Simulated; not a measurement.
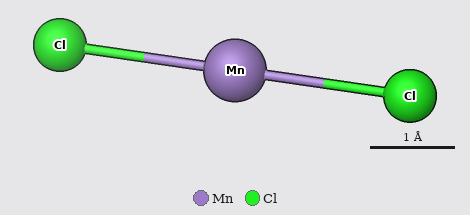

*The structure (ball-and-stick view, seen at an oblique angle). Sticks mark near contacts.*

Bond lengths as drawn: Cl–Mn 2.16 Å.

**Single-point calculation of MnCl₂**

MnCl₂, multiplicity 2, computed with UKS r2SCAN-D4/def2-TZVPD.

The geometry comes from this level: B3LYP-D4/def2-TZVP.

## Input
```yaml
crystal:
  periodic: [false, false, false]
  atoms:
    - {symbol: Mn, position_ang: [0.000009, -0.000004, -0.000015]}
    - {symbol: Cl, position_ang: [-1.787557, 1.146975, -0.387247]}
    - {symbol: Cl, position_ang: [1.787548, -1.146971, 0.387262]}
basis:
  gaussian: {orbitals: def2-TZVPD, initial_orbitals: start.molden}
magnetization: {spin_polarized: true, initial_magnetization: 1}
hamiltonian: {xc: r2scan, dispersion: d4}
scf: {omitted_lower_state_checks: [starts]}
output: {orbitals: {seedname: orbitals}}
```

Launch command:
```bash
dft run in.yaml --threads 4 --pin off --events-out ev --progress --plain --max-ram 3916MiB
```

## Output
```
Functional definition: r2SCAN
  name "r2SCAN"
  cite "Furness, Kaplan, Ning, Perdew & Sun, J. Phys. Chem. Lett. 11, 8208 (2020) doi:10.1021/acs.jpclett.0c02405"
  cite "Furness, Kaplan, Ning, Perdew & Sun, J. Phys. Chem. Lett. 11, 9248 (2020) doi:10.1021/acs.jpclett.0c03077"
  parent r2scan
  parameter k0 = 0.174
  parameter k1 = 0.065
  parameter a1 = 4.9479
  exchange = r2scan_x(k0 = k0, k1 = k1, a1 = a1)
  correlation = r2scan_c
these checks for a lower state are left out or cut short: starts
1014 factors; their error is unknown
mean field evaluation 1: about -56365.9368 eV, gradient 8.5e0 eV
mean field evaluation 2: about -56366.0483 eV, gradient 2.6e-1 eV
mean field evaluation 4: about -56366.0327 eV, gradient 9.2e-2 eV
mean field evaluation 8: about -56366.0317 eV, gradient 2.0e-2 eV
mean field evaluation 16: about -56366.0327 eV, gradient 7.4e-3 eV
mean field evaluation 32: about -56366.0327 eV, gradient 1.1e-3 eV
mean field -56366.03273523 eV, -2071.4134967506 hartree, gradient 2.3e-6 eV, S^2 2.689930; 0 other end points of the search recorded, 0 dependent functions left out
reference -56366.03276743 eV, -2071.4134979337 hartree; 30, 29 occupied and 110, 111 virtual orbitals, 1014 factors
Total energy: -56366.04779851 eV, -2071.4140503159 hartree
Checks for a lower state left out: starts
```

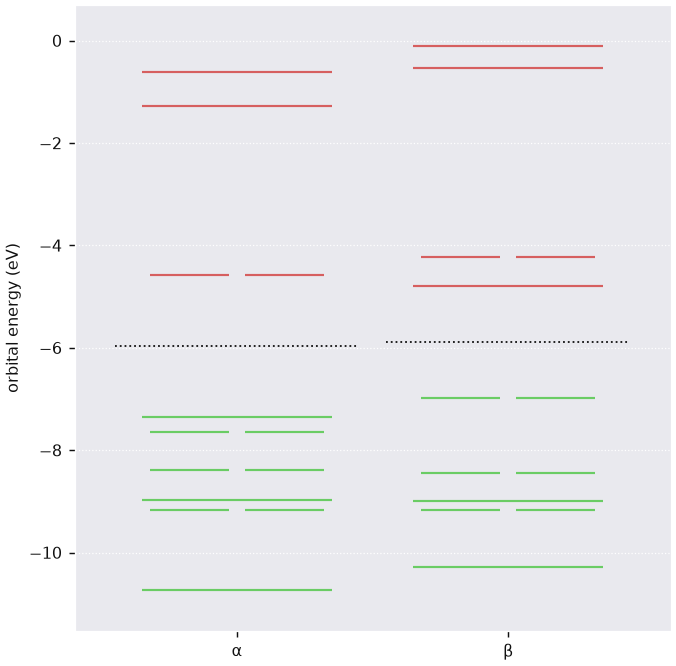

*Orbital energies near the frontier for α and β spins; the dotted line parts filled from empty levels, and levels within 0.02 eV of each other stand side by side.*

α: highest filled −7.35 eV, lowest empty −4.59 eV, 2.76 eV apart; β: highest filled −6.99 eV, lowest empty −4.79 eV, 2.20 eV apart.

## Summary

```csv
quantity,value
outcome,converged
total energy,−56366.0478 eV
mean-field energy,−56366.0328 eV
dispersion energy,−0.0150 eV
⟨S²⟩,2.690
SCF solution under orbital rotations,stable
HOMO (either spin),−6.99 eV
LUMO (either spin),−4.79 eV
hardware,"4 threads of Arm Neoverse V1, 23 GiB of memory available, shared host"
wall time,54 s (CPU time 3.5 min)
peak memory,0.38 GiB
```

⟨S²⟩ is 2.69 against 0.75 for a pure state: the solution is spin-contaminated.
